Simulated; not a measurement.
# Pt_B in BP (F-43m), charge +1, part 2 of 2

Wanted: the geometry of Pt_B at charge +1 in BP (F-43m), and the states that it brings. We take a cell of 54 host atoms with 1 B taken out and 1 Pt put in.

Plane-wave PAW DFT, r2SCAN; relaxation and single points of a defect supercell at fixed charge in a uniform background.

So far: Starting point; Relaxation, r2SCAN.

**3. Levels and charges at this geometry**

Level of this step: plane-wave PAW DFT, r2SCAN; single point of a charged defect supercell on the structure relaxed with r2SCAN; PAW set soft_1.

This run also reports how far each state near the gap is spread.

Input file qp1.point/input.yaml:

```yaml
crystal:
  checkpoint: "../qp1.relax.run"
  host: checkpoint
total_charge: 1
basis:
  ecutwfc: 500
  xc_grid: 2
hamiltonian:
  xc: r2scan
  pseudopotentials: { kind: paw, paw: { folder: soft_1 } }
kpoints:
  mp_grid: { grid: [2, 2, 2], shift: [0.5, 0.5, 0.5] }
scf:
  occupations: { method: fixed }
  max_iter: 80
output:
  forces: true
  eigenvalues: true
  charged_corrections:
    epsilon: 9.31
    static_epsilon: 9.42
    defect_position: [0.666667, 0.333333, 0.666667]
  eigenstates: { localisation: true }
  populations: true
  band_densities: [{ bands: [v1, v1] }, { bands: [c1, c1] }]
  write_density: true
  write_potential: true
  volumetric_format: npy
checkpoint:
  read: "../qp1.relax.run"
  write: "../qp1.point.run"
  compress: false
  write_wavefunctions: false
  write_every: 100000
```

Run with:

```console
$ dft run input.yaml --threads 4 --pin off --max-ram 7536MiB --backend cpu --events-out ev --progress --plain --runs-dir out
```

Numbers of over 12 decimals in the logs are rounded to 6 here.

Output:

```text
[...]
crystal.checkpoint: the structure is that of <dir>, a `relax` run, at its step 5: its result, under r2scan at a charge of 1 e; 54 atoms read, 0 with a starting moment; crystal.structure_sha256 for this input is
[...]
Crystal: 54 atoms, lattice volume = 630.129 Å³
Basis set: ecut = 500 eV, 16049 PW (Γ), exchange–correlation on 144×144×144 points (8 copies of the dense FFT grid, shifted against one another)
Bands: 169, of which v1, the nominal top of the filled ones, is band 115 counted from 1 (114 counted from 0)
Symmetry: 1 space group operations
[...]
k-points: 4 of 8 (time reversal used)
[...]
Stability of the state it starts from, as read at its close in the unpolarized treatment: not read negative (Ritz values of 1 − χ₀K, real part plus size of imaginary part, from 1.0 to 1.3, by its mixing steps under no symmetry)
[...]
SCF iter   1: F=—  HF=-37139.348991 eV  |F-HF|=—  |Δ(HF+E_count)|=         —  Δρ=4.18e-7  dr2=9.71e-10  dr2_τ=5.06e-11  ethr=1.34e-12  ⟨swp⟩=3.0  Hψ=1597  notcnv=0
[...]
SCF iter   2: F=-37139.348991 eV  HF=-37139.348991 eV  |F-HF|=1.75e-10  |Δ(HF+E_count)|=  3.27e-10  Δρ=2.64e-7  dr2=3.95e-10  dr2_τ=1.46e-11  ethr=1.00e-12  ⟨swp⟩=7.8  Hψ=2936  notcnv=0
SCF 1 converged in 2 iterations: F = -37139.348991 eV  dr2 = 3.95e-10
[...]
SCF converged after 2 iterations
Free energy (F): -37139.348991 eV
[...]
Internal energy: -37139.348991 eV  (E = F + TS)
E sigma→0 (E₀):  -37139.348991 eV
Fermi energy:    10.401339 eV
[...]
--- Forces (eV/Å), atoms counted from 1 ---
  atom   1  B     -0.00089943    -0.00135222    -0.00139087
  atom   2  P      0.00169333     0.00601809     0.00287332
  [... 2 atoms left out ...]
  atom   5  B     -0.00181979     0.00073361    -0.00531606
  [... 3 atoms left out ...]
  atom   9  B     -0.00493162    -0.00676127     0.00033078
  [... 1 atom left out ...]
  atom  11  B      0.00252047     0.00437687     0.00211535
  [... 10 atoms left out ...]
  atom  22  P      0.01079488     0.00908079    -0.00702377
  [... 1 atom left out ...]
  atom  24  P     -0.01529069    -0.00732712    -0.00546868
  [... 3 atoms left out ...]
  atom  28  P     -0.00143625    -0.00011088    -0.00729291
  [... 11 atoms left out ...]
  atom  40  P      0.00257184     0.00064336    -0.00235115
  atom  41  B     -0.00246338    -0.00802355    -0.00544768
  [... 3 atoms left out ...]
  atom  45  B     -0.00470290    -0.00552633    -0.00121820
  [... 1 atom left out ...]
  atom  47  Pt     0.00817535     0.00434485     0.01227140
  [... 7 atoms left out ...]
  max |Σ_I F_I| component: 4.21e-3 eV/Å
--- Charged-cell corrections in eV (Makov–Payne, q = +1.000 e, ε = 9.310 of the electrons, 9.420 with the ions) ---
[...]
E_corr1          = +0.260537  (monopole, q²α_M/2εL)
  F Makov-Payne    = n/a  (the rows are of the electrons' constant alone; dft place-levels tells what screens the charge)
[...]
--- Band table (eV) ---
[...]
[... further k-points left out ...]
--- Löwdin populations: 54 sites ---
  site symbol       q [e]
     0      B      3.6269
     1      P      4.2664
  [... 2 atoms left out ...]
     4      B      3.6435
  [... 3 atoms left out ...]
     8      B      3.6434
  [... 1 atom left out ...]
    10      B      3.6433
  [... 10 atoms left out ...]
    21      P      4.3795
  [... 1 atom left out ...]
    23      P      4.4174
  [... 3 atoms left out ...]
    27      P      4.4163
  [... 11 atoms left out ...]
    39      P      4.4162
    40      B      3.6420
  [... 3 atoms left out ...]
    44      B      3.6423
  [... 1 atom left out ...]
    46     Pt     17.5596
  [... 7 atoms left out ...]
  spilling = 0.008654 (of n_electrons = 230.000000)
--- Band densities, each state counted as filled ---
  window                                       electrons  max residual (eV)  cut levels
  bands: [v1, v1]                               2.000000             3.5e-9           0
  bands: [c1, c1]                               2.000000             9.4e-6           0
```

Wall time 22 s (4 threads of Arm Neoverse V2, shared host); peak memory 2.7 GiB; 87 s of CPU time.

From eigenstates.tsv, first k-point; energies on the run's zero. The participation number counts the atoms that a state is spread over, of 54; bands count from 0.

```
spin  band  energy (eV)  occupation  participation  largest share on  share
both   109        8.405        2.00           47.8               B53   0.03
both   110        8.406        2.00           47.8               B11   0.04
both   111        8.474        2.00           43.9               P48   0.04
both   112        9.156        2.00           43.7               B31   0.03
both   113        9.156        2.00           43.8                B1   0.03
both   114       10.401        2.00            9.0              Pt47   0.24
both   115       11.015        0.00           10.8              Pt47   0.20
both   116       11.018        0.00           10.8              Pt47   0.20
both   117       11.626        0.00           52.7               P14   0.03
both   118       11.658        0.00           51.8               P16   0.03
both   119       11.658        0.00           51.8               P32   0.03
```

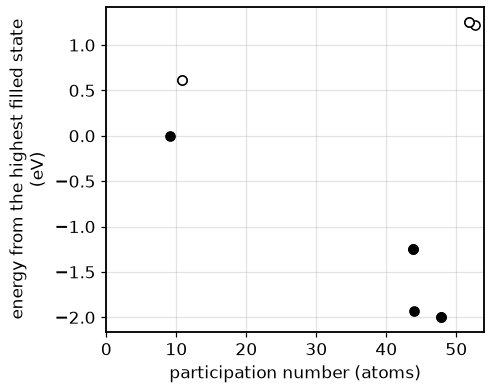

States next to the filling edge at the first k-point: energy against spread. Filled marks are occupied, open marks empty.

Under r2SCAN at the first k-point of a 2×2×2 shifted mesh, the highest filled state is spread over 9 of 54 atoms, and the lowest empty one, 0.61 eV above it, is spread over 11 of 54 atoms.

Valence electrons by atom (Löwdin), nearest atoms first, with the excess over far atoms of the same element, which can also hold differences between inequivalent host sites (the log counts sites from 0):

```
atom  distance from the centre (Å)  electrons  excess
Pt47                          0.05     17.560       -
 P22                          2.18      4.380   0.107
 P40                          2.22      4.416   0.143
 P28                          2.23      4.416   0.143
 P24                          2.24      4.417   0.144
 B45                          3.22      3.642   0.016
 B41                          3.23      3.642   0.016
  B9                          3.23      3.643   0.017
```

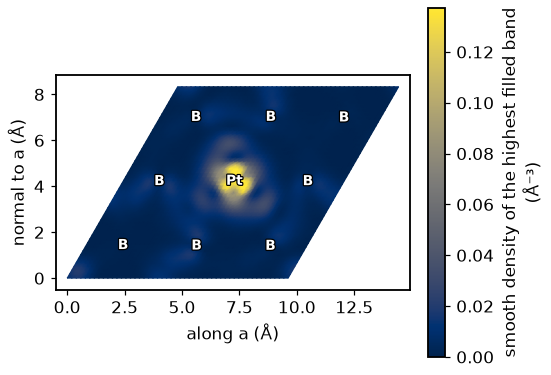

Smooth density of the highest filled band in the ac plane at fractional y = 0.333, through the centre, with atoms of B and Pt within 0.45 Å of it.

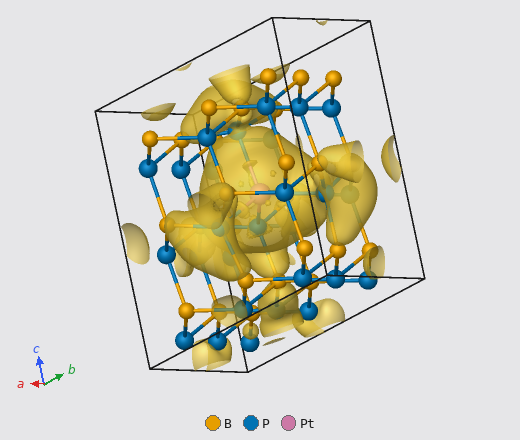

Surface of smooth density of the highest filled band = 0.0067 Å⁻³, which holds about 70 % of the integral of its size.

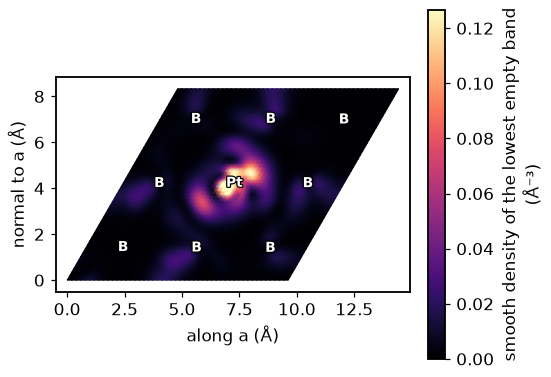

Smooth density of the lowest empty band in the ac plane at fractional y = 0.333, through the centre, with atoms of B and Pt within 0.45 Å of it.

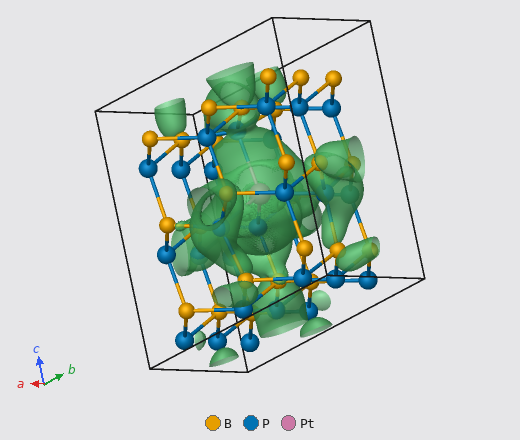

Surface of smooth density of the lowest empty band = 0.0072 Å⁻³, which holds about 70 % of the integral of its size.

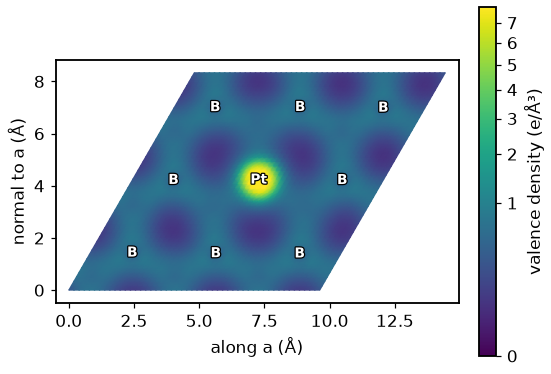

Valence density in the ac plane at fractional y = 0.333, through the centre, with atoms of B and Pt within 0.45 Å of it. It is the smooth field of the valence electrons, not physical close to the nuclei. The colour scale is stretched toward low values.

From the caveats of place-levels on the r2SCAN run of this state at a 2×2×2 shifted mesh, each cut to its opening words:

- charge +1: its alignment with the host at atomic sites is doubtful: the mean over the far sites moves by -0.0977 eV from their farther parts to their nearer, more than [...]

**4. Summary of results**

* charge: +1
* total moment: none, the run has no spin polarisation
* energy gained in the first finished relaxation of this state as set up: 6.93 eV, from the randomly displaced start
* largest displacement from the ideal sites: 0.27 Å
* neighbours of Pt47: P 2.21, P 2.21, P 2.21, P 2.23, B 3.20, B 3.20, B 3.20, B 3.24, B 3.24, B 3.24, B 3.24, B 3.24, B 3.24 Å
* correction by place-levels, image charge and alignment (r2SCAN): 0.64 eV
* move of Pt47 off its site: 0.05 Å
* highest filled state at the first k-point: spread over 9 of 54 atoms
* lowest empty state at the first k-point: 0.61 eV above it, spread over 11 of 54 atoms

In words: At charge +1 the cell relaxes by 6.93 eV from its start (a figure that depends in part on that start) in its first finished relaxation; after the last one (r2SCAN) atoms stand up to 0.27 Å from the ideal sites; at the first k-point the highest filled state is spread over 9 of 54 atoms and the lowest empty one lies 0.61 eV above it. place-levels (r2SCAN) holds charge +1 at 0 μB (lowest) and 2 μB (0.47 eV over the lowest), and puts (+1/0) at 0.74 eV above the valence top, with a gap of 1.41 eV. The energy fell by 6.933 eV from the randomly displaced start; against the sites as typed, P24 ends farthest off, by 0.27 Å, once the mean shift is taken out. Against a neutral run at the same places, place-levels reads the difference in charge as narrow (1.26 Å where it is widest against the cell, wide from 1.36 Å); the carrier so read can be that of either run. What this leaves open: r2SCAN makes the gap too small and tends to spread out bound carriers; spin–orbit coupling, which can matter with heavy atoms, is left out.

[Logs are printed without paths, hosts, clocks, repeated set-up lines and the standing remarks that a program may print on its own settings, such as how far it seeks lower states.]

[Hosts, paths, dates, database ids (printed as entryN), source tags and the programs' standing remarks are cut or masked in the printed files.]

[A defect's name tells the site on which it was built; relaxed atoms can leave that site.]

[For some hosts the program warned that the k-mesh of the response run may be too coarse for force constants and the static dielectric constant; such warnings are not shown here.]
